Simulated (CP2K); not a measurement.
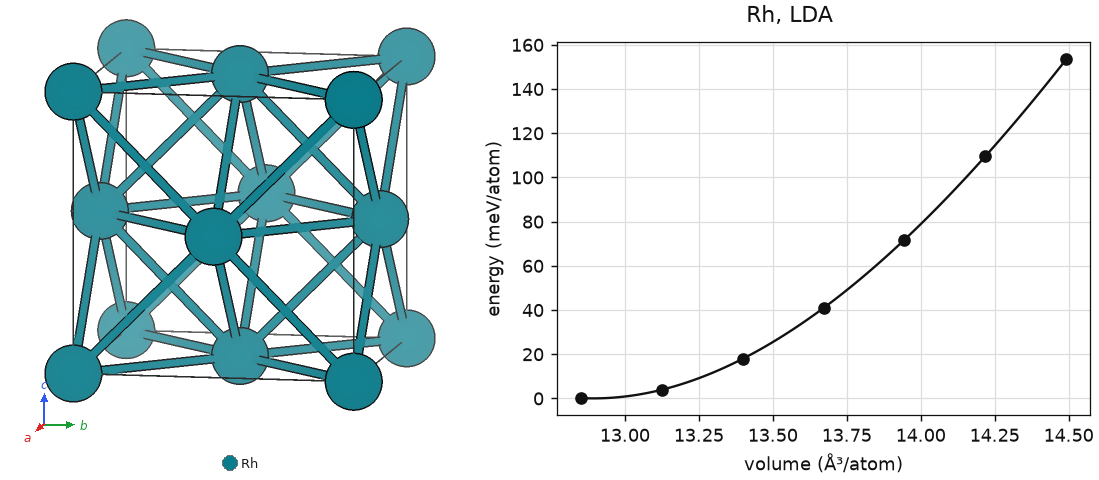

The figure shows the energy against volume for Rh, space group Fm-3m (No. 225). The conventional cell is drawn beside the plot.

Starting cell:
```cif
data_structure
_symmetry_space_group_name_H-M 'P 1'
_symmetry_Int_Tables_number 1
_cell_length_a 2.6840
_cell_length_b 2.6840
_cell_length_c 2.6840
_cell_angle_alpha 60.000
_cell_angle_beta 60.000
_cell_angle_gamma 60.000
_cell_volume 13.67
loop_
_atom_site_label
_atom_site_type_symbol
_atom_site_fract_x
_atom_site_fract_y
_atom_site_fract_z
_atom_site_occupancy
Rh1 Rh 0.00000 0.00000 0.00000 1
```

Method: DFT in Gaussian orbitals with a plane-wave density, no spin polarisation; energies at scaled volumes of the given cell, shape and fractions fixed, counted from the fit's minimum, third-order Birch-Murnaghan fit (CP2K 2026.2). Level: LDA.

- k mesh: 12×12×12
- occupations: Fermi–Dirac
- smearing width: 0.01 eV
- potentials: GTH PADE with UZH TZVP basis
- density cutoff: 6123 eV
- program settings: ngrids 4, basis sets Rh TZVP-MOLOPT-PBE-GTH-q17, cutoff ry 450 Ry, rel cutoff ry 60 Ry

How stiff is the solid, and where is its volume at rest?

Answer. A third-order Birch–Murnaghan fit gives V0 = 12.89 Å³/atom, B0 = 315 GPa and B′ = 5.1.

Limits of the calculation: the fit and the printed pressures don't fully agree, or the minimum lies near the end of the range.

Cost: the LDA equation of state behind this needed 14 min on one thread of Intel Xeon 6975P-C (Granite Rapids). The host was shared with other jobs.
